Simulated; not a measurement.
## Cm⁺: atomic calculation

The Cm⁺ ion in the configuration [Rn] 5f7 7s2 (high spin). Computed at this level: scalar-relativistic Kohn-Sham, r2SCAN, spin-polarised, spherical densities, finite nucleus (the in-house radial solver).

### Input
```
Z 96
configuration [Rn] 5f7 7s2
relativity scalar-relativistic
functional r2scan,r2scan
spin polarised
nucleus finite rms 5.8153 fm
c 137.035999084
```

Energies in input and log are in hartree, lengths in bohr (the nuclear radius in fm).

### The program's output
```
1s      1   1.0000       -4735.17462935
2s      1   1.0000        -901.84453423
2p      1   3.0000        -737.92835038
3s      1   1.0000        -231.72996776
3p      1   3.0000        -186.53966434
3d      1   5.0000        -149.69309186
4s      1   1.0000         -61.14036550
4p      1   3.0000         -46.35224770
4d      1   5.0000         -32.26380027
4f      1   7.0000         -17.69186724
5s      1   1.0000         -14.23166901
5p      1   3.0000          -9.60690607
5d      1   5.0000          -4.90032558
5f      1   7.0000          -0.61126980
6s      1   1.0000          -2.45771235
6p      1   3.0000          -1.31485765
7s      1   1.0000          -0.39619739
1s      2   1.0000       -4735.17474890
2s      2   1.0000        -901.84488340
2p      2   3.0000        -737.92826788
3s      2   1.0000        -231.68585984
3p      2   3.0000        -186.49327015
3d      2   5.0000        -149.65786316
4s      2   1.0000         -61.11995639
4p      2   3.0000         -46.33945632
4d      2   5.0000         -32.24758777
4f      2   7.0000         -17.65582083
5s      2   1.0000         -14.10793912
5p      2   3.0000          -9.43349066
5d      2   5.0000          -4.68758469
5f      2   0.0000          -0.40767406
6s      2   1.0000          -2.28550018
6p      2   3.0000          -1.19990120
7s      2   1.0000          -0.37412763
Etot -31203.05821481178
Ekin 37341.15789788351
Encl -79539.66505742448
Eh 11505.544144576903
Exc -510.09519984770645
err 6.346148524436313e-06
it 14
```

### Orbitals

```
orbital  occupation  energy (eV)  ⟨r⟩ (bohr)  outer maximum (bohr)
1s down           1    −128850.7     0.01280               0.00751
  1s up           1    −128850.7     0.01280               0.00751
2s down           1     −24540.4     0.05370                0.0452
  2s up           1     −24540.4     0.05370                0.0452
  2p up           3     −20080.1     0.05065                0.0391
2p down           3     −20080.1     0.05065                0.0391
  3s up           1      −6305.7      0.1386                 0.128
3s down           1      −6304.5      0.1386                 0.128
  3p up           3      −5076.0      0.1438                 0.132
3p down           3      −5074.7      0.1438                 0.132
  3d up           5      −4073.4      0.1312                 0.108
3d down           5      −4072.4      0.1312                 0.108
  4s up           1      −1663.7      0.2987                 0.285
4s down           1      −1663.2      0.2988                 0.285
  4p up           3      −1261.3      0.3233                 0.306
4p down           3      −1261.0      0.3234                 0.306
  4d up           5     −877.943      0.3349                 0.309
4d down           5     −877.502      0.3349                 0.309
  4f up           7     −481.420      0.3276                 0.267
4f down           7     −480.439      0.3276                 0.267
  5s up           1     −387.263      0.6166                 0.587
5s down           1     −383.897      0.6139                 0.586
  5p up           3     −261.417      0.6951                 0.654
5p down           3     −256.698      0.6916                 0.651
  5d up           5     −133.345      0.8069                 0.733
5d down           5     −127.556      0.8036                 0.729
  6s up           1      −66.878       1.341                  1.23
6s down           1      −62.192       1.367                  1.24
  6p up           3      −35.779       1.653                  1.47
6p down           3      −32.651       1.702                  1.50
  5f up           7      −16.633       1.195                 0.916
5f down           0      −11.093       1.266                 0.917
  7s up           1      −10.781       3.458                  3.07
7s down           1      −10.181       3.614                  3.21
```

### Slater integrals of the outer shells (hartree)

| integral | value |
| --- | --- |
| F0(7s,7s) | 0.2605 |
| F0(7s,5f) | 0.3281 |
| G3(7s,5f) | 0.0189 |
| F0(7s,6p) | 0.3175 |
| G1(7s,6p) | 0.0314 |
| F0(7s,6s) | 0.3248 |
| G0(7s,6s) | 0.0130 |
| F0(5f,5f) | 0.7633 |

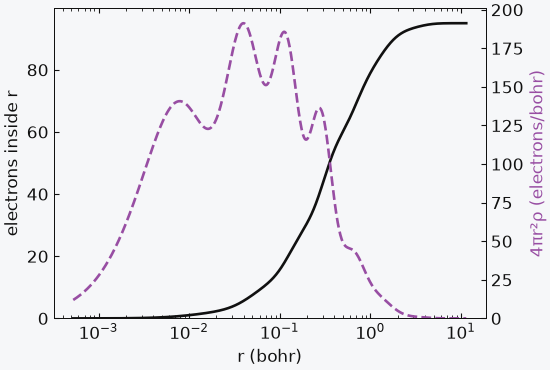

*The number of electrons inside radius r (solid) and the radial density 4πr²ρ (dashed).*

The count levels off at 95 electrons. Half of them lie within 0.331 bohr, 90 % within 1.38 bohr and 99 % within 3.58 bohr. The radial density has minima at 0.0161, 0.0702 and 0.195 bohr, where the count stands at 1.8, 10.8 and 30.1; these part the shells that the density resolves.

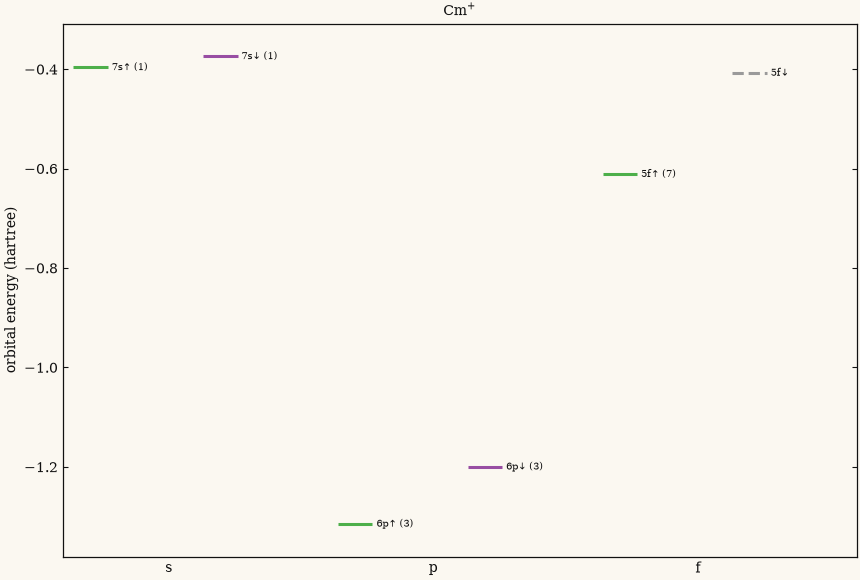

*The outer levels are drawn by angular momentum (occupations in brackets, up spins at the left of each column and down spins at the right, empty levels dashed).*

The highest occupied level is 7s down at −0.374 hartree. From the top down the occupied levels run 7s down (−0.374 hartree), 7s up (−0.396 hartree), 5f up (−0.611 hartree), 6p down (−1.20 hartree), 6p up (−1.31 hartree). The lowest empty level drawn is 5f down at −0.408 hartree, below the highest occupied one, so this filling isn't the aufbau one. The largest exchange splitting (down less up) among the shells drawn in both spins is that of 5f, 0.204 hartree. The order isn't aufbau: the empty 5f down level lies under the highest occupied one.

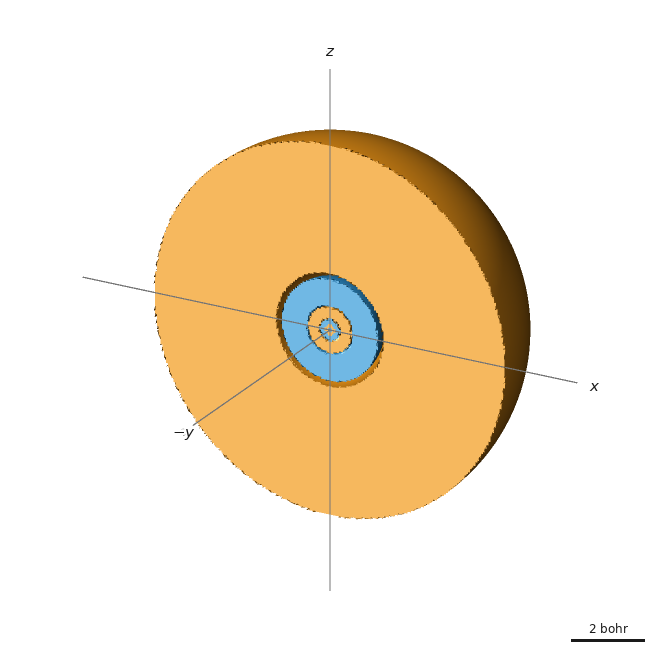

*One occupied orbital of up spin is shown. The surface of constant |ψ| that holds about 95 % of the electron is drawn, orange where ψ is positive and blue where it is negative, with the half in front of the xz plane cut away and the cut face painted. The radial function comes from the spherical calculation and is multiplied by a real spherical harmonic; the overall sign is chosen so that the largest lobe of P(r) is positive; at the scalar-relativistic level it is the large component.*

It is 7s of up spin. It has no angular node and 6 radial nodes, at r = 0.0142, 0.0590, 0.152, 0.331, 0.698 and 1.59 bohr; only the outer 2 can be made out at this scale. The outermost maximum of P² lies at 3.07 bohr, ⟨r⟩ = 3.46 bohr, 90 % of the charge lies within 4.96 bohr, and the eigenvalue is −10.8 eV, with 1 electron in the shell for this spin.

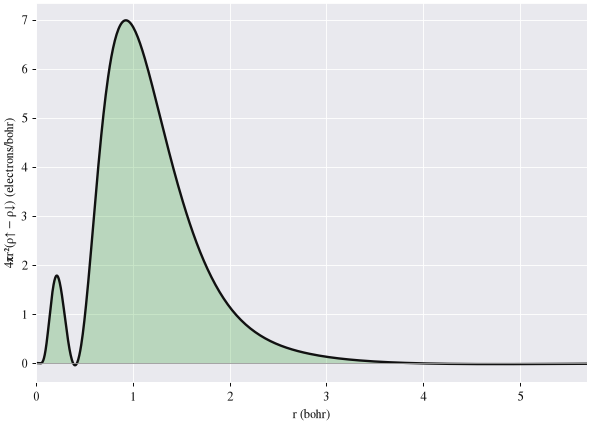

*The radial spin density.*

The curve integrates to 7 unpaired electrons, held by 5f (+7). Its largest value, 6.99 electrons/bohr, lies near r = 0.93 bohr. Regions of the opposite sign hold 0.047 electrons in all, from the polarisation of filled shells.

### Key numbers

| quantity | value |
| --- | --- |
| outcome | converged |
| total energy | −31203.0582 hartree |
| kinetic energy | 37341.1579 hartree |
| electron–nucleus energy | −79539.6651 hartree |
| Hartree energy | 11505.5441 hartree |
| exchange–correlation energy | −510.095200 hartree |
| radius at density 0.001 e/bohr³ | 4.85 bohr |
| SCF iterations | 14 |
| hardware | 1 CPU thread, shared host |

The run behind this took 0.46 s (wall time) on one thread (processor not recorded).
